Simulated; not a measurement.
# Charge states of Mg_Ga in GaN

Mg on a Ga site (Mg_Ga) in GaN (P6₃mc), in a supercell of 128 atoms. The total energies were computed with PBEsol. Formation energies are given with chemical potentials of the pure elements. For Ga that is the Ga-rich limit. Other conditions shift all charge states alike, by an amount that depends on the compounds of Mg too. Each straight piece belongs to one charge state, whose charge is the slope; dots mark the transition levels.

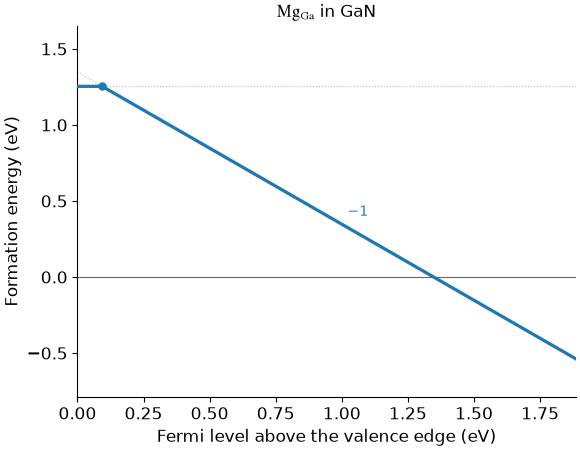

From the valence edge to the conduction edge the lowest charge state goes 0 → −1. The transition level is ε(0/−1) = 0.09 eV, counted from the valence edge. ε(0/−1) lies so close to a band edge that a cell of 128 atoms can't tell it from a shallow level. The formation energy is negative above about 1.4 eV; the crystal would take up the defect until the Fermi level leaves that range.

Charge states from 0 to −1 were run. The corrections for finite cell size reach 0.21 eV. PBEsol gives a gap of 1.89 eV, probably less than the measured one, and it can misplace deep levels by several tenths of an eV. Mg is taken from the pure element. If one of its compounds is more stable under these conditions, the defect costs more, by the same amount in every charge state.

Measured cost of this study's runs, whether or not they are used above, on shared hosts:

| run | level | formula | atoms | charge | k-mesh | cutoff | hardware | runs | wall time |
| --- | --- | --- | --- | --- | --- | --- | --- | --- | --- |
| SCF | PBEsol | GaN | 4 | 0 | 10×10×6 | 420 eV | 10 threads of AMD EPYC 7R13 (Zen 3) | 1 | 0.58 s |
| SCF | PBEsol | GaN | 128 | 0 | 1×1×1 | 420 eV | 1 × NVIDIA H100 80GB HBM3 with 10 threads of AMD EPYC 7R13 (Zen 3) | 2 | 1.9 to 2.2 s each |
| relaxation of atoms | PBEsol | MgGa63N64 | 128 | -1 | 1×1×1 | 420 eV | 1 × NVIDIA H100 80GB HBM3 with 10 threads of AMD EPYC 7R13 (Zen 3) | 1 | 8.7 s |
| relaxation of atoms | PBEsol, spin-polarised | MgGa63N64 | 128 | 0 | 1×1×1 | 420 eV | 1 × NVIDIA H100 80GB HBM3 with 10 threads of AMD EPYC 7R13 (Zen 3) | 1 | 15 s |
| relaxation of atoms | PBEsol | GaN | 16 | 0 | 2×2×2 | 420 eV | 10 threads of AMD EPYC 7R13 (Zen 3) | 1 | 2 s |
| SCF, from a saved state | PBEsol | MgGa63N64 | 128 | -1 | 2×2×2 | 420 eV | 1 × NVIDIA H100 80GB HBM3 with 10 threads of AMD EPYC 7R13 (Zen 3) | 1 | 14 s |
| SCF and fields at the nuclei, from a saved state | PBEsol, spin-polarised | MgGa63N64 | 128 | 0 | 2×2×2 | 420 eV | 1 × NVIDIA H100 80GB HBM3 with 10 threads of AMD EPYC 7R13 (Zen 3) | 1 | 33 s |
| SCF and bands | PBEsol | GaN | 16 | 0 | 4×4×4 | 420 eV | 10 threads of AMD EPYC 7R13 (Zen 3) | 1 | 15 s |
| place-levels (post-processing) | PBEsol | MgGa63N64 | 128 | 0 | – | – | 10 threads of AMD EPYC 7R13 (Zen 3) | 1 | 0.2 s |

Each time is that of one step. Some steps read the files of earlier runs, which need not all be listed here.
